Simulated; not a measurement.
## Geometry relaxation of NaBH₄ (part 1 of 2)

NaBH₄ (P-42₁c, 12 atoms in the cell), computed with DFT r2SCAN, scalar-relativistic, plane waves, PAW, no spin polarisation.

The structure derives from a Materials Project entry. Figures and captions count atoms from 1; the log counts them from 0 in places.

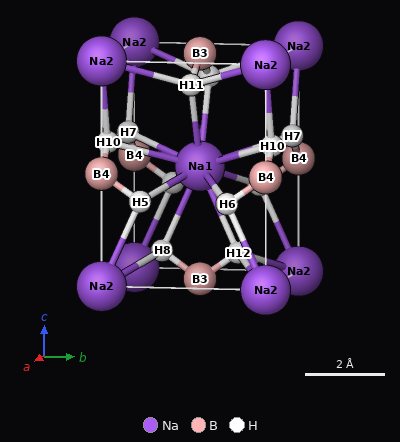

The structure as given in the input (ball-and-stick view of the cell of the calculation, seen slightly off an axis; atoms are numbered from 1 in the order of the input).

Input file
```yaml
crystal:
  lattice:
    - [4.27632389, 0.0, 0.0]
    - [0.0, 4.27632389, 0.0]
    - [0.0, 0.0, 5.79882743]
  atoms:
    - { symbol: Na, position: [0.5, 0.5, 0.5] }
    - { symbol: Na, position: [0.0, 0.0, 0.0] }
    - { symbol: B, position: [0.5, 0.5, 0.0] }
    - { symbol: B, position: [0.0, 0.0, 0.5] }
    - { symbol: H, position: [0.99141903, 0.23321254, 0.37927869] }
    - { symbol: H, position: [0.00858097, 0.76678746, 0.37927869] }
    - { symbol: H, position: [0.23321254, 0.00858097, 0.62072131] }
    - { symbol: H, position: [0.49141903, 0.26678746, 0.12072131] }
    - { symbol: H, position: [0.26678746, 0.50858097, 0.87927869] }
    - { symbol: H, position: [0.76678746, 0.99141903, 0.62072131] }
    - { symbol: H, position: [0.73321254, 0.49141903, 0.87927869] }
    - { symbol: H, position: [0.50858097, 0.73321254, 0.12072131] }
basis:
  ecutwfc: 500
kpoints:
  mp_grid: { grid: [6, 6, 4] }
hamiltonian:
  xc: r2scan
scf:
  occupations: { method: gaussian, width: 0.02 }
output:
  forces: true
  stress: true
  eigenvalues: true
  write_density: true
  write_potential: true
  elf: true
  volumetric_format: npy
relax:
  adjacent_minimum: "off"
  f_tol: 0.005
  max_steps: 80
  cell: { stress_tol: 0.05 }
```

Run on 4 threads of Intel Xeon @ 2.50GHz (Skylake/Cascade Lake), 189 GiB of memory available, shared host.

Launched with:
```bash
dft run input.yaml --threads 4 --pin off --max-ram 10240MiB --backend cpu --events-out ev --progress --plain --runs-dir out
```

The program's output
```
Engine: dft, x86_64-unknown-linux-gnu
Pseudopotentials: kind: paw
Pseudopotential: Na, paw, valence charge 9, recommended cutoff 500 eV (meta_gga), Na.paw
Pseudopotential: B, paw, valence charge 3, recommended cutoff 500 eV (meta_gga), B.paw
Pseudopotential: H, paw, valence charge 1, recommended cutoff 500 eV (meta_gga), H.paw
Functional definition: r2SCAN
  parameter k0 = 0.174
  parameter k1 = 0.065
  parameter a1 = 4.9479
  exchange = r2scan_x(k0 = k0, k1 = k1, a1 = a1)
  correlation = r2scan_c
Crystal: 12 atoms, lattice volume = 106.043 Å³
Basis set: ecut = 500 eV, 2701 PW (Γ), exchange–correlation on 128×128×180 points (64 copies of the dense FFT grid, shifted against one another)
Bands: 28, of which v1, the nominal top of the filled ones, is band 16 counted from 1 (15 counted from 0)
Symmetry: 8 space group operations
Space group: P-421c (ITA 114), of the structure as read, at distance tolerance 4.7e-5 Å
k-points: 30 of 144 (time reversal used)
Non-local potential: Na, projectors of the file, l = 0: 3, l = 1: 2, l = 2: 1
Non-local potential: B, projectors of the file, l = 0: 2, l = 1: 2, l = 2: 1
Non-local potential: H, projectors of the file, l = 0: 2, l = 1: 1
PAW form: soft (Blöchl's): semilocal exchange-correlation on the pseudo side does not see the compensation charge
PAW frozen core: Na, regenerated for the run's functional (the file was generated under x = pbe(κ = 0.804, μ = 0.2195149727645171), c = pbe(β = 0.06672455060314922))
PAW frozen core: B, regenerated for the run's functional (the file was generated under x = pbe(κ = 0.804, μ = 0.2195149727645171), c = pbe(β = 0.06672455060314922))
PAW one-centre angular grid: Na, 302 points (default); XC on 339 of its mesh's 2595 points in the sphere
PAW one-centre angular grid: B, 302 points (default); XC on 160 Gauss nodes
PAW one-centre angular grid: H, 302 points (default); XC on 160 Gauss nodes
Initial density: superposition of atomic densities (neutral atoms: chi_scale 0, normalization atom), corrected by the library's trained network
Initial wavefunctions: pseudopotential atomic-orbital guess
Functional: x = r2scan, c = r2scan; τ floored in thin density (d = 2e-4 eV/Å³)
SCF iter   1: F=—  HF=-3422.676058 eV  |F-HF|=—  |Δ(HF+E_count)|=         —  Δρ=6.24e-3  dr2=2.50e-2  dr2_τ=3.45e-1  ethr=1.77e-3  ⟨swp⟩=6.0  Hψ=3862  notcnv=0  defer=19
preconditioner: auto → Resta (q_TF=auto, 2.234 Å⁻¹)  ε∞=2.2  [insulator: Δε(μ)=6.700 eV  Ē_g=13.412 eV  σ=0.020 eV  W_gap=1.00  n_scr=20 (ndim 8)  ℏωp=14.4 eV  f_vac=0.005  D(μ)=0.00/eV (n_scr^D=0)  ε∞_Penn≈2.2]
SCF iter   2: F=—  HF=-3422.501438 eV  |F-HF|=—  |Δ(HF+E_count)|=   1.75e-1  Δρ=2.34e-3  dr2=3.99e-3  dr2_τ=4.50e-4  ethr=7.82e-5  ⟨swp⟩=2.8  Hψ=1815  notcnv=0  defer=164
SCF iter   3: F=—  HF=-3422.501081 eV  |F-HF|=—  |Δ(HF+E_count)|=   3.56e-4  Δρ=5.47e-4  dr2=1.81e-4  dr2_τ=4.59e-5  ethr=1.25e-5  ⟨swp⟩=2.1  Hψ=1291  notcnv=0  defer=164
SCF iter   4: F=—  HF=-3422.501134 eV  |F-HF|=—  |Δ(HF+E_count)|=   5.25e-5  Δρ=2.32e-4  dr2=2.38e-5  dr2_τ=3.05e-6  ethr=5.65e-7  ⟨swp⟩=2.0  Hψ=908  notcnv=0  defer=164
SCF iter   5: F=—  HF=-3422.501154 eV  |F-HF|=—  |Δ(HF+E_count)|=   1.99e-5  Δρ=2.10e-5  dr2=3.51e-7  dr2_τ=1.89e-8  ethr=7.43e-8  ⟨swp⟩=2.8  Hψ=1152  notcnv=0  defer=164
SCF iter   6: F=-3422.501154 eV  HF=-3422.501154 eV  |F-HF|=5.29e-9  |Δ(HF+E_count)|=   2.46e-7  Δρ=2.65e-6  dr2=4.33e-9  dr2_τ=2.87e-10  ethr=3.13e-10  ⟨swp⟩=13.1  Hψ=5631  notcnv=0
SCF 1 converged in 6 iterations: F = -3422.501154 eV  dr2 = 4.33e-9
  greatest PAW one-centre occupation: 1.000 electrons in one spin orbital (limit 2), on the Na atom at site 1 (counted from 0), in its partial waves of l = 0
relax step   1: F+E_penalty+E_count = -3422.50115392 eV  Δ(F+E_penalty+E_count) = +0.000e0 eV  max|allowed force component| = 1.315e-2 eV/Å  Δτ_max = 0.0000 Å  P = +0.126 GPa  Ω = 106.043 Å³  (6 SCF iters, dr2 threshold 1.00e-7 eV, accepted)
Crystal: 12 atoms, lattice volume = 107.323 Å³
Basis set: ecut = 500 eV, 2741 PW (Γ), exchange–correlation on 128×128×180 points (64 copies of the dense FFT grid, shifted against one another)
Initial density: handed on by an earlier stage of this run
Initial wavefunctions: those handed on with the density
iter 1 solved again at ethr=3.57e-6 eV; its pass at ethr=3.10e-3 eV (dr2=1.14e-3 eV) is discarded
SCF iter   1: F=—  HF=-3422.498862 eV  |F-HF|=—  |Δ(HF+E_count)|=         —  Δρ=1.21e-3  dr2=1.03e-3  dr2_τ=6.54e-4  ethr=3.57e-6  ⟨swp⟩=2.1  Hψ=4283  notcnv=0
preconditioner: auto → Resta (q_TF=auto, 2.230 Å⁻¹)  ε∞=2.1  [insulator: Δε(μ)=6.844 eV  Ē_g=13.465 eV  σ=0.020 eV  W_gap=1.00  n_scr=20 (ndim 8)  ℏωp=14.3 eV  f_vac=0.008  D(μ)=0.00/eV (n_scr^D=0)  ε∞_Penn≈2.1]
SCF iter   2: F=—  HF=-3422.501546 eV  |F-HF|=—  |Δ(HF+E_count)|=   2.68e-3  Δρ=6.68e-4  dr2=3.17e-4  dr2_τ=1.18e-5  ethr=3.22e-6  ⟨swp⟩=2.0  Hψ=1680  notcnv=0
SCF iter   3: F=—  HF=-3422.501600 eV  |F-HF|=—  |Δ(HF+E_count)|=   5.35e-5  Δρ=1.47e-4  dr2=1.53e-5  dr2_τ=6.66e-7  ethr=9.91e-7  ⟨swp⟩=2.8  Hψ=1323  notcnv=0
SCF iter   4: F=—  HF=-3422.501595 eV  |F-HF|=—  |Δ(HF+E_count)|=   4.58e-6  Δρ=5.45e-5  dr2=1.95e-6  dr2_τ=9.79e-8  ethr=4.78e-8  ⟨swp⟩=3.0  Hψ=1492  notcnv=0
SCF iter   5: F=—  HF=-3422.501596 eV  |F-HF|=—  |Δ(HF+E_count)|=   7.71e-7  Δρ=2.12e-5  dr2=3.11e-7  dr2_τ=1.35e-8  ethr=6.10e-9  ⟨swp⟩=2.0  Hψ=1320  notcnv=0
SCF iter   6: F=-3422.501596 eV  HF=-3422.501596 eV  |F-HF|=2.31e-8  |Δ(HF+E_count)|=   1.35e-8  Δρ=6.37e-6  dr2=2.55e-8  dr2_τ=9.89e-10  ethr=2.14e-10  ⟨swp⟩=9.2  Hψ=4876  notcnv=0
SCF 2 converged in 6 iterations: F = -3422.501596 eV  dr2 = 2.55e-8
relax step   2: F+E_penalty+E_count = -3422.50159607 eV  Δ(F+E_penalty+E_count) = -4.421e-4 eV  max|allowed force component| = 7.347e-3 eV/Å  Δτ_max = 0.0068 Å  P = -0.035 GPa  Ω = 107.323 Å³  energy of the carried Pulay correction = -3.545e-4 eV  (6 SCF iters, dr2 threshold 6.85e-8 eV, accepted)
Crystal: 12 atoms, lattice volume = 107.059 Å³
Basis set: ecut = 500 eV, 2725 PW (Γ), exchange–correlation on 128×128×180 points (64 copies of the dense FFT grid, shifted against one another)
iter 1 solved again at ethr=1.23e-6 eV; its pass at ethr=3.10e-3 eV (dr2=3.95e-4 eV) is discarded
SCF iter   1: F=—  HF=-3422.501892 eV  |F-HF|=—  |Δ(HF+E_count)|=         —  Δρ=8.87e-4  dr2=3.91e-4  dr2_τ=5.32e-5  ethr=1.23e-6  ⟨swp⟩=2.0  Hψ=3494  notcnv=0
preconditioner: auto → Resta (q_TF=auto, 2.231 Å⁻¹)  ε∞=2.1  [insulator: Δε(μ)=6.847 eV  Ē_g=13.494 eV  σ=0.020 eV  W_gap=1.00  n_scr=20 (ndim 8)  ℏωp=14.4 eV  f_vac=0.004  D(μ)=0.00/eV (n_scr^D=0)  ε∞_Penn≈2.1]
SCF iter   2: F=—  HF=-3422.501932 eV  |F-HF|=—  |Δ(HF+E_count)|=   4.06e-5  Δρ=4.91e-4  dr2=1.25e-4  dr2_τ=3.16e-6  ethr=1.22e-6  ⟨swp⟩=2.0  Hψ=1196  notcnv=0
SCF iter   3: F=—  HF=-3422.501938 eV  |F-HF|=—  |Δ(HF+E_count)|=   5.26e-6  Δρ=4.15e-5  dr2=1.17e-6  dr2_τ=7.61e-8  ethr=3.92e-7  ⟨swp⟩=1.0  Hψ=840  notcnv=0
SCF iter   4: F=—  HF=-3422.501937 eV  |F-HF|=—  |Δ(HF+E_count)|=   6.03e-7  Δρ=1.55e-5  dr2=1.09e-7  dr2_τ=9.06e-9  ethr=3.65e-9  ⟨swp⟩=2.1  Hψ=1258  notcnv=0
SCF iter   5: F=-3422.501937 eV  HF=-3422.501937 eV  |F-HF|=7.82e-10  |Δ(HF+E_count)|=   2.00e-7  Δρ=3.89e-6  dr2=8.72e-9  dr2_τ=5.55e-10  ethr=3.54e-11  ⟨swp⟩=9.1  Hψ=4897  notcnv=0
SCF 3 converged in 5 iterations: F = -3422.501937 eV  dr2 = 8.72e-9
relax step   3: F+E_penalty+E_count = -3422.50193721 eV  Δ(F+E_penalty+E_count) = -3.411e-4 eV  max|allowed force component| = 3.563e-3 eV/Å  Δτ_max = 0.0058 Å  P = -0.007 GPa  Ω = 107.059 Å³  energy of the carried Pulay correction = -2.817e-4 eV  (5 SCF iters, dr2 threshold 1.13e-8 eV, accepted)
Crystal: 12 atoms, lattice volume = 106.836 Å³
iter 1 solved again at ethr=1.20e-5 eV; its pass at ethr=3.10e-3 eV (dr2=3.83e-3 eV) is discarded
SCF iter   1: F=—  HF=-3422.502975 eV  |F-HF|=—  |Δ(HF+E_count)|=         —  Δρ=2.82e-3  dr2=3.85e-3  dr2_τ=3.10e-4  ethr=1.20e-5  ⟨swp⟩=2.2  Hψ=3587  notcnv=0
preconditioner: auto → Resta (q_TF=auto, 2.232 Å⁻¹)  ε∞=2.1  [insulator: Δε(μ)=6.836 eV  Ē_g=13.501 eV  σ=0.020 eV  W_gap=1.00  n_scr=20 (ndim 8)  ℏωp=14.4 eV  f_vac=0.004  D(μ)=0.00/eV (n_scr^D=0)  ε∞_Penn≈2.1]
SCF iter   2: F=—  HF=-3422.502299 eV  |F-HF|=—  |Δ(HF+E_count)|=   6.76e-4  Δρ=1.56e-3  dr2=1.23e-3  dr2_τ=2.90e-5  ethr=1.20e-5  ⟨swp⟩=2.0  Hψ=1200  notcnv=0
SCF iter   3: F=—  HF=-3422.502322 eV  |F-HF|=—  |Δ(HF+E_count)|=   2.32e-5  Δρ=6.84e-5  dr2=1.45e-6  dr2_τ=1.56e-7  ethr=3.85e-6  ⟨swp⟩=1.0  Hψ=840  notcnv=0
SCF iter   4: F=—  HF=-3422.502328 eV  |F-HF|=—  |Δ(HF+E_count)|=   5.73e-6  Δρ=1.58e-5  dr2=1.67e-7  dr2_τ=1.03e-8  ethr=4.54e-9  ⟨swp⟩=2.0  Hψ=1319  notcnv=0
SCF iter   5: F=—  HF=-3422.502328 eV  |F-HF|=—  |Δ(HF+E_count)|=   2.90e-7  Δρ=4.46e-6  dr2=1.87e-8  dr2_τ=1.03e-9  ethr=5.23e-10  ⟨swp⟩=2.8  Hψ=1302  notcnv=0
SCF iter   6: F=-3422.502328 eV  HF=-3422.502328 eV  |F-HF|=4.52e-10  |Δ(HF+E_count)|=   2.07e-8  Δρ=3.32e-7  dr2=8.78e-11  dr2_τ=1.87e-11  ethr=1.00e-12  ⟨swp⟩=5.1  Hψ=3678  notcnv=0
SCF 4 converged in 6 iterations: F = -3422.502328 eV  dr2 = 8.78e-11
relax step   4: F+E_penalty+E_count = -3422.50232802 eV  Δ(F+E_penalty+E_count) = -3.908e-4 eV  max|allowed force component| = 6.650e-3 eV/Å  Δτ_max = 0.0187 Å  P = -0.002 GPa  Ω = 106.836 Å³  energy of the carried Pulay correction = -2.202e-4 eV  (6 SCF iters, accepted)
Crystal: 12 atoms, lattice volume = 106.918 Å³
iter 1 solved again at ethr=1.32e-6 eV; its pass at ethr=3.10e-3 eV (dr2=4.24e-4 eV) is discarded
SCF iter   1: F=—  HF=-3422.502427 eV  |F-HF|=—  |Δ(HF+E_count)|=         —  Δρ=9.39e-4  dr2=4.27e-4  dr2_τ=3.46e-5  ethr=1.32e-6  ⟨swp⟩=2.0  Hψ=3513  notcnv=0
preconditioner: auto → Resta (q_TF=auto, 2.231 Å⁻¹)  ε∞=2.1  [insulator: Δε(μ)=6.839 eV  Ē_g=13.496 eV  σ=0.020 eV  W_gap=1.00  n_scr=20 (ndim 8)  ℏωp=14.4 eV  f_vac=0.005  D(μ)=0.00/eV (n_scr^D=0)  ε∞_Penn≈2.1]
SCF iter   2: F=—  HF=-3422.502358 eV  |F-HF|=—  |Δ(HF+E_count)|=   6.93e-5  Δρ=5.19e-4  dr2=1.36e-4  dr2_τ=3.23e-6  ethr=1.32e-6  ⟨swp⟩=2.0  Hψ=1184  notcnv=0
SCF iter   3: F=—  HF=-3422.502359 eV  |F-HF|=—  |Δ(HF+E_count)|=   1.40e-6  Δρ=2.22e-5  dr2=1.53e-7  dr2_τ=1.85e-8  ethr=4.26e-7  ⟨swp⟩=1.0  Hψ=840  notcnv=0
SCF iter   4: F=—  HF=-3422.502362 eV  |F-HF|=—  |Δ(HF+E_count)|=   2.43e-6  Δρ=5.34e-6  dr2=1.82e-8  dr2_τ=1.20e-9  ethr=4.78e-10  ⟨swp⟩=2.0  Hψ=1320  notcnv=0
SCF iter   5: F=-3422.502362 eV  HF=-3422.502362 eV  |F-HF|=2.27e-9  |Δ(HF+E_count)|=   3.89e-8  Δρ=1.52e-6  dr2=2.11e-9  dr2_τ=1.23e-10  ethr=8.64e-12  ⟨swp⟩=7.3  Hψ=3389  notcnv=0
SCF 5 converged in 5 iterations: F = -3422.502362 eV  dr2 = 2.11e-9
relax step   5: F+E_penalty+E_count = -3422.50236177 eV  Δ(F+E_penalty+E_count) = -3.375e-5 eV  max|allowed force component| = 2.311e-3 eV/Å  Δτ_max = 0.0062 Å  P = +0.001 GPa  Ω = 106.918 Å³  energy of the carried Pulay correction = -2.430e-4 eV  (5 SCF iters, dr2 threshold 2.76e-9 eV, accepted)
Initial wavefunctions: pseudopotential atomic-orbital guess (no wavefunctions were taken with the density)
iter 1 solved again at ethr=1.18e-8 eV; its pass at ethr=3.10e-3 eV (dr2=3.77e-6 eV) is discarded
SCF iter   1: F=—  HF=-3422.502530 eV  |F-HF|=—  |Δ(HF+E_count)|=         —  Δρ=9.89e-5  dr2=1.94e-7  dr2_τ=4.54e-8  ethr=1.18e-8  ⟨swp⟩=4.5  Hψ=6611  notcnv=0  defer=2
preconditioner: auto → Resta (q_TF=auto, 2.231 Å⁻¹)  ε∞=2.1  [insulator: Δε(μ)=6.839 eV  Ē_g=13.497 eV  σ=0.020 eV  W_gap=1.00  n_scr=20 (ndim 8)  ℏωp=14.4 eV  f_vac=0.004  D(μ)=0.00/eV (n_scr^D=0)  ε∞_Penn≈2.1]
SCF iter   2: F=—  HF=-3422.502597 eV  |F-HF|=—  |Δ(HF+E_count)|=   6.66e-5  Δρ=4.97e-5  dr2=4.96e-8  dr2_τ=1.49e-6  ethr=6.08e-10  ⟨swp⟩=2.0  Hψ=1328  notcnv=0
SCF iter   3: F=—  HF=-3422.502601 eV  |F-HF|=—  |Δ(HF+E_count)|=   4.46e-6  Δρ=8.82e-7  dr2=6.28e-10  dr2_τ=1.75e-10  ethr=1.55e-10  ⟨swp⟩=2.0  Hψ=1254  notcnv=0
SCF iter   4: F=-3422.502601 eV  HF=-3422.502601 eV  |F-HF|=3.84e-10  |Δ(HF+E_count)|=   4.02e-9  Δρ=3.29e-7  dr2=6.28e-11  dr2_τ=1.86e-11  ethr=1.00e-12  ⟨swp⟩=6.4  Hψ=3263  notcnv=0
SCF 6 converged in 4 iterations: F = -3422.502601 eV  dr2 = 6.28e-11
relax step   6: F+E_penalty+E_count = -3422.50260097 eV  Δ(F+E_penalty+E_count) = -2.392e-4 eV  max|allowed force component| = 2.344e-3 eV/Å  Δτ_max = 0.0000 Å  P = +0.003 GPa  Ω = 106.918 Å³  stress off target by 1.16e-2 GPa  SCF on the basis re-selected at this cell (its energy is not comparable with the rows above)  (4 SCF iters)
```

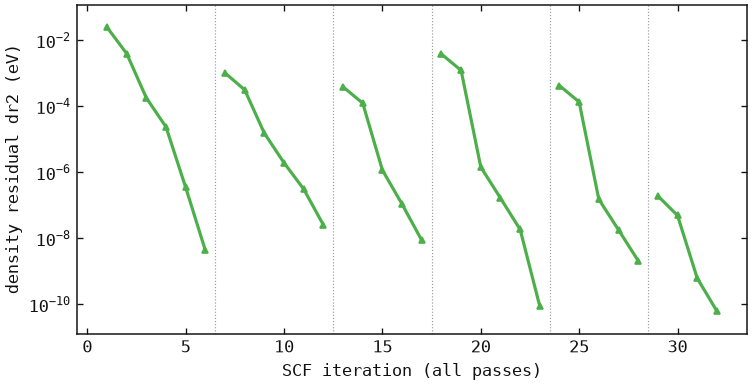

Convergence of the self-consistent field: density residual dr2 against the SCF iteration. The dotted lines part the SCF passes of the relaxation: geometry steps, rejected trials and re-solves on a re-selected basis. The 6 passes take 4 to 6 iterations each, 32 in all.

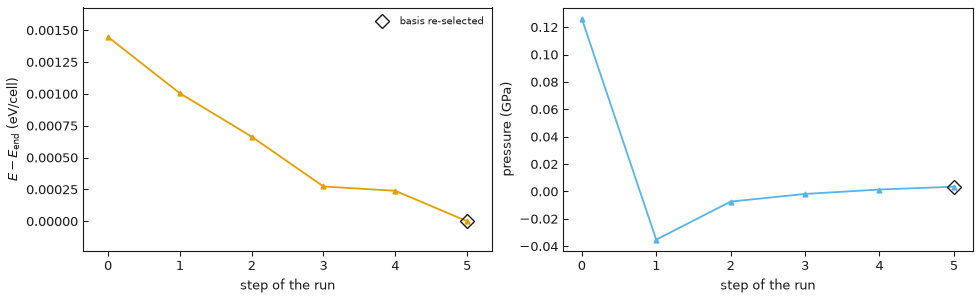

Progress of the relaxation, step by step (the first geometry is step 0 here and step 1 in the log).

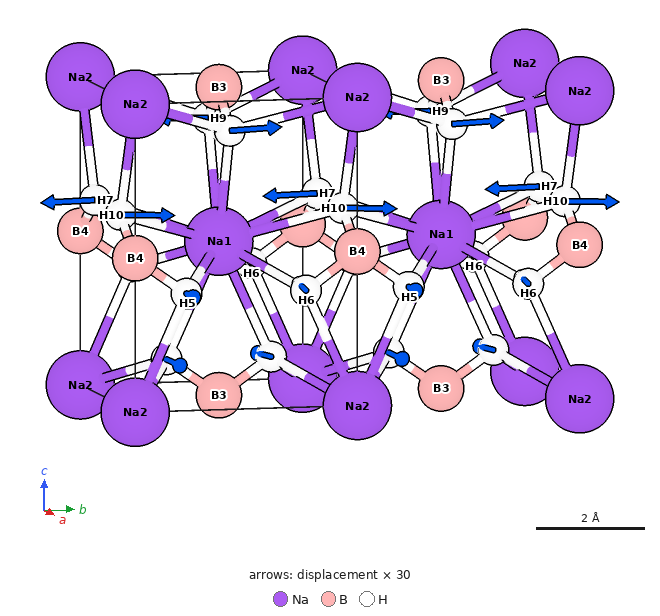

The starting structure with the displacements (without the part carried along by the change of the cell) as blue arrows, magnified 30 times (ball-and-stick view of the cell of the calculation, repeated 1 × 2 × 1, seen slightly off an axis). The largest moves relative to the cell, 0.035 Å, are those of 8 atoms (H5, H6, H7, H8 and others). Na and B stay in place. Cell: a = b 4.276 → 4.293 Å (+0.4 %), c 5.799 → 5.801 Å (0.0 %). Volume +0.8 %. Among the contacts that change: Na1–H10 2.492 → 2.531 Å. The space group (tolerance 0.01 Å) goes from P-42_1c (No. 114) to P4_2/nmc (No. 137). Over 4 geometry steps the energy falls by 1.2 meV per cell of the calculation. Largest force component: 0.013 eV/Å at the start, 0.0023 eV/Å at the end. Pressure: 0.13 GPa at the start and 0.00 GPa at the end. A last SCF at the same geometry on a re-selected plane-wave basis shifts the energy by −0.2 meV per cell of the calculation. (Atoms are counted from 1 in the order of the input.)

Time and hardware: the r2SCAN cell relaxation behind this (12 atoms in its input) took 60 s of wall time on 4 threads of Intel Xeon at 2.5 GHz (Skylake/Cascade Lake). The machine was shared with other jobs. The program was a development build.
